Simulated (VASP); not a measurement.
# Converging a slab model of a single sheet of Te2Mo, part 3 of 4

How far does the level below the vacuum of a single sheet of Te2Mo depend on the numerical settings, and how far on the functional?

VASP 6.6.1, plane waves and PAW; the level of theory is named at each step.

So far. Step 5 (Another mesh, mesh points along a 12, k-mesh 12×12×1): Against the base run its depth below the vacuum changes by +0.00 eV and the energy by +0.0 meV an atom. Step 9 (Another vacuum, vacuum width 24): Against the base run its depth below the vacuum changes by +0.00 eV and the energy by +0.1 meV an atom.

## (11) A lower cutoff, ENCUT 210

Level of this step: PBEsol, no spin polarisation; plane waves and PAW (Te, Mo) (VASP).

A lower cutoff is cheaper, and the test is whether a potential difference survives it better than the total energy.

Contents of INCAR:

```
SYSTEM = Te2Mo
PREC = Normal
ENCUT = 210
EDIFF = 1E-06
NELM = 120
ISMEAR = 0
SIGMA = 0.05
LREAL = .FALSE.
ALGO = Normal
GGA = PS
NBANDS = 15
LASPH = .TRUE.
LORBIT = 11
LWAVE = .FALSE.
LCHARG = .FALSE.
KPAR = 4
IDIPOL = 3
LDIPOL = .TRUE.
DIPOL = 0.5 0.5 0.5
LVHAR = .TRUE.
LVACPOTAV = .TRUE.
```

Contents of POSCAR:

```
Te2Mo
1.0
    3.5603917380      0.0000000000      0.0000000000
   -1.7801958690      3.0833896920      0.0000000000
    0.0000000000      0.0000000000     18.5794796398
Te Mo
2 1
Direct
    0.3333333330      0.6666666670      0.5963288450
    0.3333333330      0.6666666670      0.4036711550
    0.6666666670      0.3333333330      0.5000483150
```

Contents of KPOINTS:

```
Automatic mesh
0
Gamma
9 9 1
0 0 0
```

Potentials, in the order of the species: Te and Mo (PBE family, release 64).

Started as:

```
$ mpirun -np 4 vasp_std
```

Log:

```text
[... set-up lines as in an earlier step ...]
 entering main loop
       N       E                     dE             d eps       ncg     rms          rms(c)
DAV:   1     0.677540168500E+02    0.67754E+02   -0.37743E+03   368   0.427E+02
DAV:   2    -0.141960298397E+02   -0.81950E+02   -0.76966E+02   519   0.123E+02
DAV:   3    -0.202527392878E+02   -0.60567E+01   -0.59712E+01   500   0.388E+01
DAV:   4    -0.204182683499E+02   -0.16553E+00   -0.16541E+00   490   0.722E+00
[...]
DAV:  20    -0.195855781440E+02   -0.12964E-04   -0.47441E-07   309   0.267E-03    0.165E-03
DAV:  21    -0.195855846305E+02   -0.64865E-05   -0.35464E-07   342   0.204E-03    0.757E-04
DAV:  22    -0.195855853649E+02   -0.73437E-06   -0.39109E-08   292   0.673E-04
 [... a notice as in an earlier step ...]

   1 F= -.19585585E+02 E0= -.19585585E+02  d E =-.647150E-14
```

Wall time 3 s (4 MPI ranks of Intel Xeon 6975P-C (Granite Rapids), shared host); peak memory 0.51 GiB; 10 s of CPU time.

Parts of OUTCAR (step 11):

```text
  Total       -2.2291550     -2.2291549     -1.2251392      0.0000000      0.0000000      0.0000000
  in kB      -17.5101994    -17.5101994     -9.6235715      0.0000000      0.0000000      0.0000000
  external PRESSURE =     -14.8813235 kB  Pullay stress =       0.0000000 kB

 POSITION                                       TOTAL-FORCE (eV/Angst)
 -----------------------------------------------------------------------------------
     -0.00000      2.05559     11.07948         0.000000      0.000000     -0.191637
     -0.00000      2.05559      7.50000         0.000000      0.000000      0.210638
      1.78020      1.02780      9.29064        -0.000000      0.000000     -0.019001
 -----------------------------------------------------------------------------------
    total drift:                               -0.000002      0.000001     -0.000106

  FREE ENERGIE OF THE ION-ELECTRON SYSTEM (eV)
  ---------------------------------------------------
  free  energy   TOTEN  =       -19.5855853649 eV

  energy  without entropy=      -19.5855853649  energy(sigma->0) =      -19.58558536

[... 1 part as in an earlier step ...]

[... 2 further parts left out ...]
[key lines of the parts left out:]
E-fermi :  -0.4753
```

Numbers from this step:

| Property | Result |
| --- | --- |
| electronic cycles | 22 |
| free energy (TOTEN) | -19.59 eV |
| Fermi energy | -0.4753 eV |
| vacuum levels | 4.267, 4.264 eV |
| ionisation potentials of the upper and lower face | 4.994, 4.991 eV |
| electron affinities of the upper and lower face | 3.952, 3.949 eV |
| highest filled level below the vacuum | 4.994 eV |
| gap on the k-mesh | 1.043 eV |
| least direct gap on the k-mesh | 1.043 eV |

Against the base run its depth below the vacuum changes by -0.00 eV and the energy by +4.5 meV an atom.

## (12) A lower cutoff, ENCUT 280

INCAR, as its differences from that of step 11:

```diff
@@ -2,3 +2,3 @@
 PREC = Normal
-ENCUT = 210
+ENCUT = 280
 EDIFF = 1E-06
```

POSCAR is that of step 11.

KPOINTS is that of step 11.

Started as:

```
$ mpirun -np 4 vasp_std
```

Log:

```text
[... set-up lines as in an earlier step ...]
 entering main loop
       N       E                     dE             d eps       ncg     rms          rms(c)
DAV:   1     0.787046106401E+02    0.78705E+02   -0.43425E+03   360   0.542E+02
DAV:   2    -0.132187868215E+02   -0.91923E+02   -0.87037E+02   520   0.130E+02
DAV:   3    -0.202283596036E+02   -0.70096E+01   -0.69329E+01   514   0.430E+01
DAV:   4    -0.204163266952E+02   -0.18797E+00   -0.18787E+00   484   0.810E+00
[...]
DAV:  21    -0.195938460284E+02   -0.83765E-05   -0.46432E-07   358   0.215E-03    0.704E-04
DAV:  22    -0.195938474264E+02   -0.13979E-05   -0.79855E-08   285   0.114E-03    0.404E-04
DAV:  23    -0.195938477603E+02   -0.33399E-06   -0.18224E-08   334   0.456E-04
 [... a notice as in an earlier step ...]

   1 F= -.19593848E+02 E0= -.19593848E+02  d E =-.563042E-14
```

It took 3.6 s on 4 MPI ranks; peak memory 0.57 GiB; 12 s of CPU time.

Parts of OUTCAR (step 12):

```text
  Total       -1.7939991     -1.7939991     -0.8096880      0.0000000     -0.0000000      0.0000000
  in kB      -14.0920135    -14.0920135     -6.3601671      0.0000000     -0.0000000      0.0000000
  external PRESSURE =     -11.5147313 kB  Pullay stress =       0.0000000 kB

 POSITION                                       TOTAL-FORCE (eV/Angst)
 -----------------------------------------------------------------------------------
     -0.00000      2.05559     11.07948        -0.000000     -0.000000     -0.202574
     -0.00000      2.05559      7.50000         0.000000      0.000000      0.221529
      1.78020      1.02780      9.29064        -0.000000      0.000000     -0.018955
 -----------------------------------------------------------------------------------
    total drift:                                0.000001     -0.000001      0.000001

  FREE ENERGIE OF THE ION-ELECTRON SYSTEM (eV)
  ---------------------------------------------------
  free  energy   TOTEN  =       -19.5938477603 eV

  energy  without entropy=      -19.5938477603  energy(sigma->0) =      -19.59384776

[... 1 part as in an earlier step ...]

[... 2 further parts left out ...]
[key lines of the parts left out:]
E-fermi :  -0.4760
```

This step gave:

- electronic cycles: 23
- Fermi energy: -0.476 eV
- vacuum levels: 4.27, 4.268 eV
- ionisation potentials of the upper and lower face: 4.999, 4.997 eV
- electron affinities of the upper and lower face: 3.957, 3.955 eV
- highest filled level below the vacuum: 4.999 eV
- gap on the k-mesh: 1.042 eV
- least direct gap on the k-mesh: 1.042 eV

Against the base run its depth below the vacuum changes by -0.00 eV and the energy by +1.7 meV an atom.

## (13) Another smearing width, SIGMA 0.02

The width trades sharpness at the Fermi level against the mesh needed.

INCAR, as its differences from that of step 12:

```diff
@@ -2,3 +2,3 @@
 PREC = Normal
-ENCUT = 280
+ENCUT = 350
 EDIFF = 1E-06
@@ -6,3 +6,3 @@
 ISMEAR = 0
-SIGMA = 0.05
+SIGMA = 0.02
 LREAL = .FALSE.
```

POSCAR is that of step 12.

KPOINTS is that of step 12.

Started as:

```
$ mpirun -np 4 vasp_std
```

Log:

```text
[... set-up lines as in an earlier step ...]
 entering main loop
       N       E                     dE             d eps       ncg     rms          rms(c)
DAV:   1     0.923372225286E+02    0.92337E+02   -0.47624E+03   360   0.637E+02
DAV:   2    -0.117295458102E+02   -0.10407E+03   -0.98077E+02   512   0.141E+02
[... 3 cycles as in an earlier step ...]
DAV:   6    -0.199255312770E+02    0.49267E+00   -0.27110E+00   402   0.996E+00    0.645E+00
DAV:   7    -0.198943125581E+02    0.31219E-01   -0.26203E+00   423   0.111E+01    0.521E+00
DAV:   8    -0.196049853490E+02    0.28933E+00   -0.46399E-01   409   0.501E+00    0.133E+00
[... 1 cycle as in an earlier step ...]
DAV:  10    -0.195988780636E+02    0.31493E-02   -0.86719E-03   458   0.707E-01    0.186E-01
[... 3 cycles as in an earlier step ...]
DAV:  14    -0.195989133838E+02   -0.72879E-04   -0.32153E-05   402   0.375E-02    0.190E-02
DAV:  15    -0.195989628963E+02   -0.49512E-04   -0.23932E-05   423   0.278E-02    0.231E-02
DAV:  16    -0.195989871470E+02   -0.24251E-04   -0.61827E-06   374   0.132E-02    0.722E-03
[... 2 cycles as in an earlier step ...]
DAV:  19    -0.195990443015E+02   -0.17969E-04   -0.19893E-06   382   0.455E-03    0.446E-03
DAV:  20    -0.195990562778E+02   -0.11976E-04   -0.62236E-07   316   0.416E-03    0.143E-03
DAV:  21    -0.195990661183E+02   -0.98404E-05   -0.63418E-07   352   0.260E-03    0.560E-04
DAV:  22    -0.195990677590E+02   -0.16407E-05   -0.87502E-08   285   0.128E-03    0.489E-04
DAV:  23    -0.195990683155E+02   -0.55650E-06   -0.30672E-08   306   0.542E-04
 [... a notice as in an earlier step ...]

   1 F= -.19599068E+02 E0= -.19599068E+02  d E =-.456645E-18
```

Wall time 4 s (4 MPI ranks); peak memory 0.66 GiB; 14 s of CPU time.

From OUTCAR (step 13):

```text
  Total       -1.7894226     -1.7894226     -0.8043629      0.0000000      0.0000000     -0.0000000
  in kB      -14.0560650    -14.0560650     -6.3183379      0.0000000      0.0000000     -0.0000000
  external PRESSURE =     -11.4768226 kB  Pullay stress =       0.0000000 kB

 POSITION                                       TOTAL-FORCE (eV/Angst)
 -----------------------------------------------------------------------------------
     -0.00000      2.05559     11.07948        -0.000000     -0.000000     -0.200815
     -0.00000      2.05559      7.50000         0.000000      0.000000      0.219810
      1.78020      1.02780      9.29064        -0.000000     -0.000000     -0.018994
 -----------------------------------------------------------------------------------
    total drift:                                0.000001     -0.000000      0.000017

  FREE ENERGIE OF THE ION-ELECTRON SYSTEM (eV)
  ---------------------------------------------------
  free  energy   TOTEN  =       -19.5990683155 eV

  energy  without entropy=      -19.5990683155  energy(sigma->0) =      -19.59906832

[... 2 parts as in an earlier step ...]

[... 1 further part left out ...]
[key lines of the parts left out:]
E-fermi :  -0.6115
```

This step gave:

```
free energy (TOTEN) : -19.60 eV
Fermi energy        : -0.6115 eV
vacuum levels       : 4.271, 4.269 eV
```

Against the base run its depth below the vacuum changes by +0.00 eV and the energy by +0.0 meV an atom.

## (14) Another smearing width, SIGMA 0.4

INCAR, as its differences from that of step 13:

```diff
@@ -6,3 +6,3 @@
 ISMEAR = 0
-SIGMA = 0.02
+SIGMA = 0.4
 LREAL = .FALSE.
```

POSCAR is that of step 13.

KPOINTS is that of step 13.

Started as:

```
$ mpirun -np 4 vasp_std
```

Log:

```text
[... set-up lines as in an earlier step ...]
 entering main loop
       N       E                     dE             d eps       ncg     rms          rms(c)
DAV:   1     0.922579978142E+02    0.92258E+02   -0.47624E+03   360   0.637E+02
DAV:   2    -0.117304996753E+02   -0.10399E+03   -0.97708E+02   512   0.141E+02
DAV:   3    -0.201917170508E+02   -0.84612E+01   -0.83519E+01   493   0.475E+01
DAV:   4    -0.204145115121E+02   -0.22279E+00   -0.22259E+00   480   0.938E+00
[...]
DAV:  21    -0.195997990162E+02   -0.10080E-04   -0.66142E-07   352   0.266E-03    0.544E-04
DAV:  22    -0.195998006467E+02   -0.16306E-05   -0.86946E-08   285   0.128E-03    0.475E-04
DAV:  23    -0.195998011973E+02   -0.55061E-06   -0.30162E-08   306   0.520E-04
 [... a notice as in an earlier step ...]

   1 F= -.19599801E+02 E0= -.19596823E+02  d E =-.595684E-02
```

Wall time 4 s (4 MPI ranks); peak memory 0.64 GiB; 14 s of CPU time.

From OUTCAR (step 14):

```text
  Total       -1.7797415     -1.7797415     -0.8028760      0.0000000      0.0000000      0.0000000
  in kB      -13.9800188    -13.9800188     -6.3066587      0.0000000      0.0000000      0.0000000
  external PRESSURE =     -11.4222321 kB  Pullay stress =       0.0000000 kB

 POSITION                                       TOTAL-FORCE (eV/Angst)
 -----------------------------------------------------------------------------------
     -0.00000      2.05559     11.07948        -0.000000      0.000000     -0.200412
     -0.00000      2.05559      7.50000         0.000000     -0.000000      0.219389
      1.78020      1.02780      9.29064         0.000000      0.000000     -0.018977
 -----------------------------------------------------------------------------------
    total drift:                                0.000001     -0.000000      0.000017

  FREE ENERGIE OF THE ION-ELECTRON SYSTEM (eV)
  ---------------------------------------------------
  free  energy   TOTEN  =       -19.5998011973 eV

  energy  without entropy=      -19.5938443551  energy(sigma->0) =      -19.59682278

[... 2 parts as in an earlier step ...]

[... 1 further part left out ...]
[key lines of the parts left out:]
E-fermi :  -0.1933
```

Numbers from this step:

| Property | Result |
| --- | --- |
| energy at zero smearing | -19.60 eV |
| Fermi energy | -0.1933 eV |
| ionisation potentials of the upper and lower face | 5.000, 4.998 eV |
| electron affinities of the upper and lower face | 3.956, 3.954 eV |
| highest filled level below the vacuum | 5.000 eV |
| gap on the k-mesh | 1.044 eV |
| least direct gap on the k-mesh | 1.044 eV |

Against the base run its depth below the vacuum changes by +0.00 eV and the energy by +0.7 meV an atom.

## (15) Another level, functional LDA, disp none

This step: LDA, no spin polarisation; plane waves and PAW (Te, Mo) (VASP 6.6.1).

Beside the numerical settings stands the choice of exchange and correlation.

INCAR, as its differences from that of step 14:

```diff
@@ -6,6 +6,6 @@
 ISMEAR = 0
-SIGMA = 0.4
+SIGMA = 0.05
 LREAL = .FALSE.
 ALGO = Normal
-GGA = PS
+GGA = CA
 NBANDS = 15
```

POSCAR is that of step 14.

KPOINTS is that of step 14.

Started as:

```
$ mpirun -np 4 vasp_std
```

Log:

```text
[banner, memory and clock lines left out]
running    4 mpi-ranks, on    1 nodes
 distrk:  each k-point on    1 cores,    4 groups
 distr:  one band on    1 cores,    1 groups

 POSCAR found type information on POSCAR TeMo
 POSCAR found :  2 types and       3 ions
 [... a notice as in an earlier step ...]

 LDA part: xc-table for (Slater(with rela. corr.)+CA(PZ))
 , standard interpolation
 POSCAR, INCAR and KPOINTS ok, starting setup
 FFT: planning ... GRIDC
 FFT: planning ... GRID_SOFT
 FFT: planning ... GRID
 WAVECAR not read
 entering main loop
       N       E                     dE             d eps       ncg     rms          rms(c)
DAV:   1     0.917714570919E+02    0.91771E+02   -0.47679E+03   360   0.637E+02
DAV:   2    -0.126378548430E+02   -0.10441E+03   -0.98644E+02   512   0.142E+02
DAV:   3    -0.211468915621E+02   -0.85090E+01   -0.84123E+01   486   0.476E+01
DAV:   4    -0.213618000121E+02   -0.21491E+00   -0.21476E+00   495   0.924E+00
DAV:   5    -0.213657134502E+02   -0.39134E-02   -0.39134E-02   566   0.119E+00    0.160E+01
DAV:   6    -0.208393682027E+02    0.52635E+00   -0.26995E+00   402   0.103E+01    0.633E+00
DAV:   7    -0.208031133477E+02    0.36255E-01   -0.27553E+00   423   0.114E+01    0.531E+00
DAV:   8    -0.205024897305E+02    0.30062E+00   -0.46778E-01   409   0.509E+00    0.133E+00
DAV:   9    -0.204980191182E+02    0.44706E-02   -0.11897E-01   451   0.202E+00    0.584E-01
DAV:  10    -0.204950148107E+02    0.30043E-02   -0.89221E-03   458   0.724E-01    0.169E-01
DAV:  11    -0.204952846756E+02   -0.26986E-03   -0.85091E-04   472   0.194E-01    0.208E-01
DAV:  12    -0.204953032679E+02   -0.18592E-04   -0.47492E-04   416   0.138E-01    0.531E-02
DAV:  13    -0.204957413130E+02   -0.43805E-03   -0.32146E-04   409   0.842E-02    0.551E-02
DAV:  14    -0.204958299434E+02   -0.88630E-04   -0.28175E-05   395   0.344E-02    0.246E-02
DAV:  15    -0.204959426698E+02   -0.11273E-03   -0.27357E-05   388   0.260E-02    0.225E-02
DAV:  16    -0.204959763665E+02   -0.33697E-04   -0.62259E-06   423   0.110E-02    0.120E-02
DAV:  17    -0.204960069690E+02   -0.30602E-04   -0.63837E-06   458   0.871E-03    0.605E-03
DAV:  18    -0.204960354356E+02   -0.28467E-04   -0.13943E-06   374   0.563E-03    0.342E-03
DAV:  19    -0.204960551769E+02   -0.19741E-04   -0.23892E-06   398   0.447E-03    0.445E-03
DAV:  20    -0.204960659878E+02   -0.10811E-04   -0.48556E-07   286   0.332E-03    0.188E-03
DAV:  21    -0.204960753097E+02   -0.93219E-05   -0.65201E-07   345   0.272E-03    0.656E-04
DAV:  22    -0.204960767003E+02   -0.13906E-05   -0.68622E-08   292   0.111E-03    0.521E-04
DAV:  23    -0.204960773326E+02   -0.63229E-06   -0.29974E-08   278   0.528E-04
 [... a notice as in an earlier step ...]

   1 F= -.20496077E+02 E0= -.20496077E+02  d E =-.175729E-11
```

Wall time 3 s (4 MPI ranks); peak memory 0.6 GiB; 9.8 s of CPU time.

OUTCAR, selected parts (step 15):

```text
   NELECT =      18.0000    total number of electrons

 E-fermi :  -0.6890

 k-point     1 :       0.0000    0.0000    0.0000
  band No.  band energies     occupation
    ...
      5      -2.6034      2.00000
      6      -2.5126      2.00000
      7      -1.8083      2.00000
      8      -1.8083      2.00000
      9      -1.2906      2.00000
     10       2.1880      0.00000
     11       2.1880      0.00000
     12       2.4621      0.00000
     13       2.4621      0.00000
     14       3.4698      0.00000
    ...

  Total       -2.4192783     -2.4192783     -1.4005885      0.0000000      0.0000000      0.0000000
  in kB      -19.0036344    -19.0036344    -11.0017405      0.0000000      0.0000000      0.0000000
  external PRESSURE =     -16.3363364 kB  Pullay stress =       0.0000000 kB

 POSITION                                       TOTAL-FORCE (eV/Angst)
 -----------------------------------------------------------------------------------
     -0.00000      2.05559     11.07948        -0.000000      0.000000     -0.369991
     -0.00000      2.05559      7.50000        -0.000000     -0.000000      0.388761
      1.78020      1.02780      9.29064         0.000000      0.000000     -0.018769
 -----------------------------------------------------------------------------------
    total drift:                                0.000001     -0.000001      0.000016

  FREE ENERGIE OF THE ION-ELECTRON SYSTEM (eV)
  ---------------------------------------------------
  free  energy   TOTEN  =       -20.4960773326 eV

  energy  without entropy=      -20.4960773326  energy(sigma->0) =      -20.49607733

 vacuum level on the upper side and lower side of the slab         4.295         4.292

[... 9 parts as in an earlier step ...]

[... 9 further parts left out ...]
```

The PAW data sets were made with PBE, though LDA sets exist; this is a small mismatch.

This step gave:

```
free energy (TOTEN)                               : -20.50 eV
Fermi energy                                      : -0.689 eV
vacuum levels                                     : 4.295, 4.292 eV
ionisation potentials of the upper and lower face : 5.207, 5.204 eV
electron affinities of the upper and lower face   : 4.165, 4.162 eV
highest filled level below the vacuum             : 5.207 eV
gap on the k-mesh                                 : 1.041 eV
least direct gap on the k-mesh                    : 1.041 eV
```

Force by atom:

| atom | x (eV/Å) | y (eV/Å) | z (eV/Å) | size |
| --- | --- | --- | --- | --- |
| Te1 | 0.000 | 0.000 | -0.370 | 0.370 |
| Te2 | 0.000 | 0.000 | 0.389 | 0.389 |
| Mo3 | 0.000 | 0.000 | -0.019 | 0.019 |

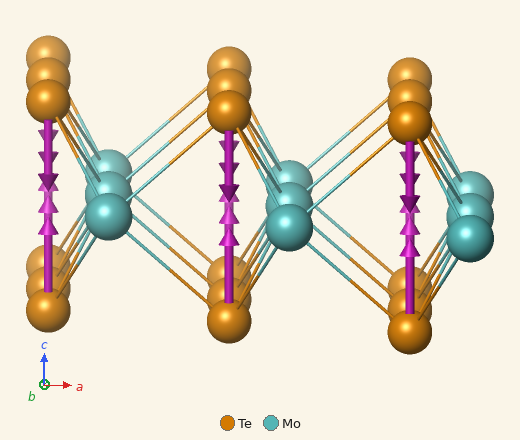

Force as arrows, the longest 0.389 eV/Å. 3×3×1 cells are drawn.

Against the base run its depth below the vacuum changes by +0.21 eV.

(Part 3 of 4 ends here.)

[Lines on the potential files, build, host, timing and source positions are cut from VASP's logs without a mark.]

[Logs are printed without paths, hosts, clocks, repeated set-up lines and the standing remarks that a program may print on its own settings, such as how far it seeks lower states.]

[Hosts, paths, dates, database ids (printed as entryN), source tags and the programs' standing remarks are cut or masked in the printed files.]

[Runs that stopped without an error message from VASP are left out.]

[In band tables of VASP the shares of atoms and orbitals are scaled to a sum of 1 inside the atoms' spheres.]
